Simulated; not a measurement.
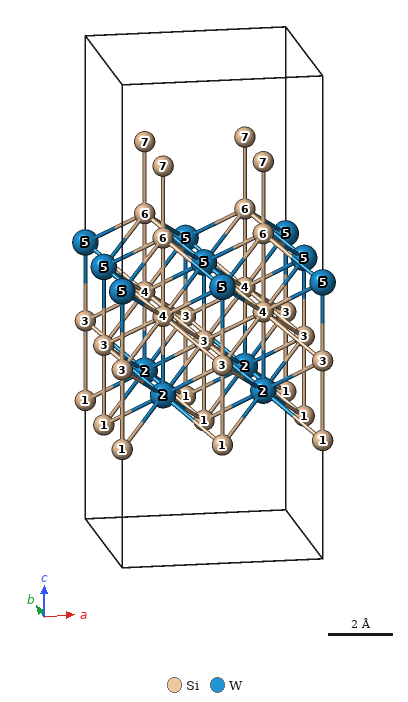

**Figure 1.** The structure as given in the input (ball-and-stick view of the 2 × 2 repeat of the cell, with the vacuum cut short, seen slightly off an axis; atoms are numbered from 1 in the order of the input).

# Single-point calculation, with input and output: W₂Si₅

- system: W₂Si₅ (slab, 7 atoms in the cell)
- method: DFT, PBE, plane waves, PAW, PAW set soft_1, no spin polarisation

The structure derives from an entry of the Crystallography Open Database. Figures and captions count atoms from 1; the log counts them from 0 in places.

The input:
```yaml
crystal:
  lattice:
    - [3.2292919635, 0.0, 0.0]
    - [0.0, 3.2292919635, 0.0]
    - [0.0, 0.0, 21.9372962601]
  atoms:
    - { symbol: Si, position: [0.0, 0.0, 0.1823378758] }
    - { symbol: W, position: [0.5, 0.5, 0.2416639886] }
    - { symbol: Si, position: [0.0, 0.0, 0.3009901014] }
    - { symbol: Si, position: [0.5, 0.5, 0.3590107496] }
    - { symbol: W, position: [0.0, 0.0, 0.4178382285] }
    - { symbol: Si, position: [0.5, 0.5, 0.4757786072] }
    - { symbol: Si, position: [0.5, 0.5, 0.5829285063] }
kpoints:
  mp_grid: { grid: [8, 8, 1], shift: [0.5, 0.5, 0.0] }
hamiltonian:
  xc: pbe
  pseudopotentials: { kind: paw, paw: { folder: soft_1 } }
scf:
  occupations: { method: gaussian, width: 0.1 }
output:
  forces: true
  eigenvalues: true
efield:
  axis: 3
  dipole_correction: true
  ramp_width: 0.04
```

Run on 1 thread of Arm Neoverse V2, 24 GiB of memory available, shared host.

Command:
```bash
dft run input.yaml --threads 1 --pin off --max-ram 3072MiB --backend cpu --events-out ev --progress --plain --runs-dir out
```

Log:
```
Engine: dft, aarch64-unknown-linux-gnu
Pseudopotentials: kind: paw
Pseudopotential: Si, paw, valence charge 4, recommended cutoff 420 eV (normal), [file]
Pseudopotential: W, paw, valence charge 14, recommended cutoff 420 eV (normal), [file]
Functional definition: PBE
  parameter kappa = 0.804
  parameter beta = 0.06672455060314922
  exchange = pbe_x(kappa = kappa, mu = beta*pi^2/3)
  correlation = pbe_c(beta = beta)
Crystal: 7 atoms, lattice volume = 228.769 Å³
Basis set: ecut = 420 eV, 4497 PW (Γ), exchange–correlation on 48×48×300 points (8 copies of the dense FFT grid, shifted against one another)
Bands: 31, of which v1, the nominal top of the filled ones, is band 24 counted from 1 (23 counted from 0)
Symmetry: 8 space group operations
Space group: P4mm (ITA 99), of the structure as read, at distance tolerance 6.1e-5 Å
k-points: 10 of 64
Non-local potential: Si, projectors of the file, l = 0: 2, l = 1: 2, l = 2: 1
Non-local potential: W, projectors of the file, l = 0: 3, l = 1: 2, l = 2: 2, l = 3: 1
PAW form: soft (Blöchl's): semilocal exchange-correlation on the pseudo side does not see the compensation charge
PAW one-centre angular grid: Si, 110 points (default); XC on 64 Gauss nodes
PAW one-centre angular grid: W, 590 points (default); XC on 64 Gauss nodes
Initial density: superposition of atomic densities (neutral atoms: chi_scale 0, normalization atom)
Initial wavefunctions: pseudopotential atomic-orbital guess
Functional: x = pbe(κ = 0.804, μ = 0.2195149727645171), c = pbe(β = 0.06672455060314922)
SCF iter   1: F=—  HF=-23950.924026 eV  |F-HF|=—  |Δ(HF+E_count)|=         —  Δρ=3.17e-2  dr2=2.37e1  ethr=3.10e-3  p=0.000 e·Å  D=2.26e-8 V/Å  ΔV_dip=-0.00 eV  dr2_dipole=1.71e0  V_vac-E_F(+/−)=6.81/6.80 eV  ⟨swp⟩=11.0  Hψ=2034  notcnv=0
efield: sawtooth ramp at fractional position 0.8626 (placed from the atoms, in the widest stretch of the axis that holds none; the zero of the levels goes with the place), width 0.0400; the density the first Hamiltonian is built on has a dipole p = 0.000 e·Å; the dipole correction subtracts the counter field D = 2.26e-8 V/Å, which shifts the + side's vacuum level by -0.00 eV against the − side's; the planar-averaged density in the ramp window peaks in size at 1.2e-6 e/Å³
preconditioner: auto → LDOS  [metal: Δε(μ)=0.164 eV  Ē_g=6.863 eV  σ=0.100 eV  W_gap=0.49  n_scr=34 (ndim 8)  ℏωp=13.9 eV  f_vac=0.425  D(μ)=1.53/eV (n_scr^D=6)  β→1.0]
SCF iter   2: F=—  HF=-23952.072363 eV  |F-HF|=—  |Δ(HF+E_count)|=    1.15e0  Δρ=3.23e-2  dr2=4.50e1  ethr=3.10e-3  p=-0.081 e·Å  D=-6.39e-2 V/Å  ΔV_dip=1.40 eV  dr2_dipole=9.48e-1  V_vac-E_F(+/−)=3.87/2.46 eV  ⟨swp⟩=5.5  Hψ=834  notcnv=0  defer=21
SCF iter   3: F=—  HF=-23949.064677 eV  |F-HF|=—  |Δ(HF+E_count)|=    3.01e0  Δρ=5.61e-3  dr2=1.54e-1  ethr=3.10e-3  p=-0.027 e·Å  D=-2.17e-2 V/Å  ΔV_dip=0.48 eV  dr2_dipole=3.75e-2  V_vac-E_F(+/−)=5.31/4.83 eV  ⟨swp⟩=5.3  Hψ=844  notcnv=0  defer=17
SCF iter   4: F=—  HF=-23949.058583 eV  |F-HF|=—  |Δ(HF+E_count)|=   6.09e-3  Δρ=1.77e-3  dr2=4.35e-2  ethr=3.21e-4  p=-0.032 e·Å  D=-2.52e-2 V/Å  ΔV_dip=0.55 eV  dr2_dipole=9.96e-3  V_vac-E_F(+/−)=5.24/4.68 eV  ⟨swp⟩=3.6  Hψ=608  notcnv=0  defer=18
SCF iter   5: F=—  HF=-23949.054873 eV  |F-HF|=—  |Δ(HF+E_count)|=   3.71e-3  Δρ=7.02e-4  dr2=4.38e-3  ethr=9.07e-5  p=-0.036 e·Å  D=-2.89e-2 V/Å  ΔV_dip=0.63 eV  dr2_dipole=1.77e-3  V_vac-E_F(+/−)=5.21/4.58 eV  ⟨swp⟩=2.1  Hψ=408  notcnv=0  defer=18
SCF iter   6: F=—  HF=-23949.054871 eV  |F-HF|=—  |Δ(HF+E_count)|=   2.21e-6  Δρ=2.46e-4  dr2=4.37e-4  ethr=9.12e-6  p=-0.038 e·Å  D=-2.99e-2 V/Å  ΔV_dip=0.66 eV  dr2_dipole=1.27e-6  V_vac-E_F(+/−)=5.20/4.54 eV  ⟨swp⟩=2.2  Hψ=447  notcnv=0  defer=18
SCF iter   7: F=—  HF=-23949.054868 eV  |F-HF|=—  |Δ(HF+E_count)|=   3.35e-6  Δρ=9.02e-5  dr2=4.27e-5  ethr=9.10e-7  p=-0.040 e·Å  D=-3.13e-2 V/Å  ΔV_dip=0.69 eV  dr2_dipole=1.57e-6  V_vac-E_F(+/−)=5.21/4.52 eV  ⟨swp⟩=2.2  Hψ=421  notcnv=0  defer=18
SCF iter   8: F=—  HF=-23949.054947 eV  |F-HF|=—  |Δ(HF+E_count)|=   7.96e-5  Δρ=4.25e-5  dr2=1.40e-5  ethr=8.89e-8  p=-0.040 e·Å  D=-3.16e-2 V/Å  ΔV_dip=0.69 eV  dr2_dipole=6.95e-7  V_vac-E_F(+/−)=5.20/4.51 eV  ⟨swp⟩=2.4  Hψ=444  notcnv=0  defer=18
SCF iter   9: F=—  HF=-23949.054947 eV  |F-HF|=—  |Δ(HF+E_count)|=   2.18e-7  Δρ=1.00e-5  dr2=1.86e-6  ethr=2.91e-8  p=-0.041 e·Å  D=-3.21e-2 V/Å  ΔV_dip=0.70 eV  dr2_dipole=7.11e-7  V_vac-E_F(+/−)=5.20/4.50 eV  ⟨swp⟩=2.2  Hψ=416  notcnv=0  defer=18
SCF iter  10: F=-23949.054947 eV  HF=-23949.054947 eV  |F-HF|=3.32e-8  |Δ(HF+E_count)|=   7.11e-8  Δρ=3.68e-6  dr2=9.85e-8  ethr=2.08e-10  p=-0.041 e·Å  D=-3.21e-2 V/Å  ΔV_dip=0.70 eV  dr2_dipole=2.35e-8  V_vac-E_F(+/−)=5.20/4.50 eV  ⟨swp⟩=17.3  Hψ=2096  notcnv=0
SCF 1 converged in 10 iterations: F = -23949.054947 eV  dr2 = 9.85e-8
  greatest PAW one-centre occupation: 0.999 electrons in one spin orbital (limit 2), on the W atom at site 4 (counted from 0), in its partial waves of l = 0
```

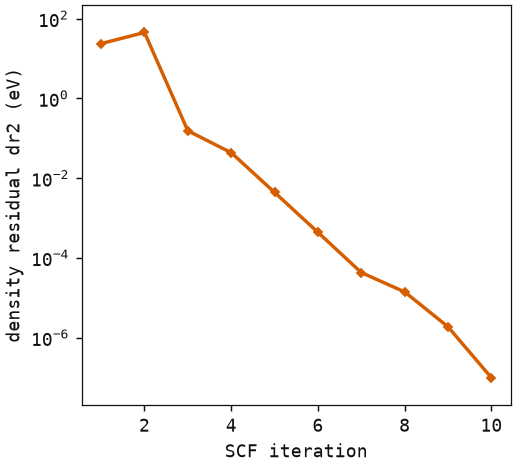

**Figure 2.** Convergence of the self-consistent field: density residual dr2 against the SCF iteration. The residual falls almost steadily, with no more than small rises.

```
SCF converged after 10 iterations
Free energy (F): -23949.054947 eV
Harris-Foulkes:  -23949.054947 eV  (|F-HF|=3.32e-8)
Internal energy: -23949.034590 eV  (E = F + TS)
E sigma→0 (E₀):  -23949.044768 eV
Entropy (-TS):   -0.020357 eV (-2.908 meV/atom)
Fermi energy:    3.708545 eV
Dipole field:    D = -0.031923 V/Å  (p = -0.040358 e·Å, saw-weighted, corrected)
Work function:   Φ+ = 5.2012 eV   Φ− = 4.5009 eV
Levels:          The Fermi level and band energies are counted from a zero that moves with the ramp; work functions are not
--- Per-component energies (eV) ---
  E_band       = -716.092627
  E_kinetic    = 1050.438751
  E_local      = -28352.152769  (includes V_loc(G=0)·N_el)
  E_nonlocal   = 60.559659
  E_hartree    = 13779.588585
  E_xc         = -818.617774
  E_vxc        = -702.709483  (∫ρ·V_xc dr)
  E_paw        = -19711.411000  (= ΣΔE_a)
  E_vpaw       = -330.311794  (= ΣTr[D̂ρ^β])
  E_aug_tail   = 0.000474  (compensation charges beyond the density's cutoff)
  E_efield     = 0.000644  (sawtooth field / dipole correction)
  E_vefield    = -1.069589  (∫n·V_field dr)
  E_ewald      = 10042.558841
  E_smearing   = -0.020357  (= −TS)
  E_closure    = -0.000000  (closes the sum)
  Σ components = -23949.054947   (vs F -23949.054947, Δ=0.00e0)
--- Forces (eV/Å), atoms counted from 1 ---
  atom   1  Si     0.00000000     0.00000000     0.21738823
  atom   2  W     -0.00000000     0.00000000    -0.02348051
  atom   3  Si    -0.00000000     0.00000000    -0.28268814
  atom   4  Si    -0.00000000     0.00000000    -0.15327007
  atom   5  W      0.00000000     0.00000000    -0.61854176
  atom   6  Si    -0.00000000     0.00000000     0.84559803
  atom   7  Si     0.00000000     0.00000000     0.01488101
  max |Σ_I F_I| component: 1.13e-4 eV/Å
--- Band table (eV; the first three rows and the last of 10) ---
  k-point 0: bands = ["-70.0211", "-69.9707", "-34.2697", "-34.2578", "-34.2570", "-34.2147", "-34.2139", "-34.2129", "-9.4264", "-7.4710", "-5.9715", "-4.4663", "-2.2534", "-1.0243", "0.1297", "0.5817", "1.2380", "1.3506", "1.6835", "2.9355", "2.9474", "3.1976", "3.7205", "3.8726", "4.6658", "4.6842", "5.4374", "6.2834", "6.4548", "7.3863", "7.4881"]
  k-point 1: bands = ["-70.0192", "-69.9688", "-34.3130", "-34.2704", "-34.2632", "-34.2520", "-34.2088", "-34.2068", "-8.9541", "-6.9677", "-5.6493", "-4.1233", "-2.2783", "-0.8640", "-0.6536", "0.4097", "0.9492", "1.1199", "1.7443", "2.3108", "2.5013", "2.8165", "3.0394", "3.4841", "4.4356", "4.8213", "5.5202", "5.8362", "6.3014", "7.2133", "7.5061"]
  k-point 2: bands = ["-70.0165", "-69.9661", "-34.3905", "-34.3484", "-34.2544", "-34.2445", "-34.2012", "-34.1981", "-8.0538", "-6.0711", "-5.0710", "-3.7859", "-3.0452", "-1.5272", "-0.6847", "-0.2213", "0.4579", "1.2880", "1.6849", "1.8023", "1.8081", "2.3779", "2.6708", "3.5802", "4.1797", "4.2829", "5.4235", "5.7032", "6.9891", "7.2751", "7.4365"]
  k-point 9: bands = ["-70.0083", "-69.9579", "-34.4190", "-34.4182", "-34.3767", "-34.3759", "-34.2288", "-34.1725", "-5.5852", "-5.3508", "-3.4446", "-2.6668", "-2.4092", "-1.4494", "-0.6981", "-0.1635", "-0.1329", "0.0072", "0.1710", "1.1778", "1.6957", "2.0675", "2.2322", "3.3229", "3.4901", "4.3943", "4.7533", "6.2219", "6.4529", "6.7752", "6.8118"]
```

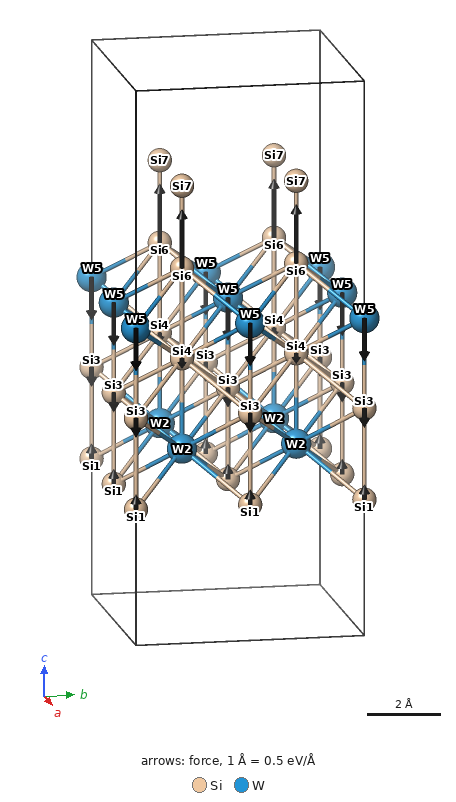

**Figure 3.** Forces on the atoms as black arrows (ball-and-stick view of the 2 × 2 repeat of the cell, with the vacuum cut short, seen slightly off an axis; atoms are numbered from 1 in the order of the input); the smallest are left out. The largest act on Si6 (0.85 eV/Å); W5 (0.62 eV/Å); Si3 (0.28 eV/Å). The geometry is not a stationary point of this energy.

Key numbers:

- outcome: converged
- electrons treated: 48
- free energy: −23949.0549 eV
- Fermi energy: 3.709 eV
- gap on the k-point mesh: none (metallic)
- largest force (length of the vector): 0.846 eV/Å
- wall time: 7.4 s
- peak memory: 0.37 GiB

Notes:

Settings chosen away from the usual ones: kpoints.mp_grid.shift set to [0.5, 0.5, 0.0]; basis.ecutwfc removed. Spin–orbit coupling is left out, which matters for W.
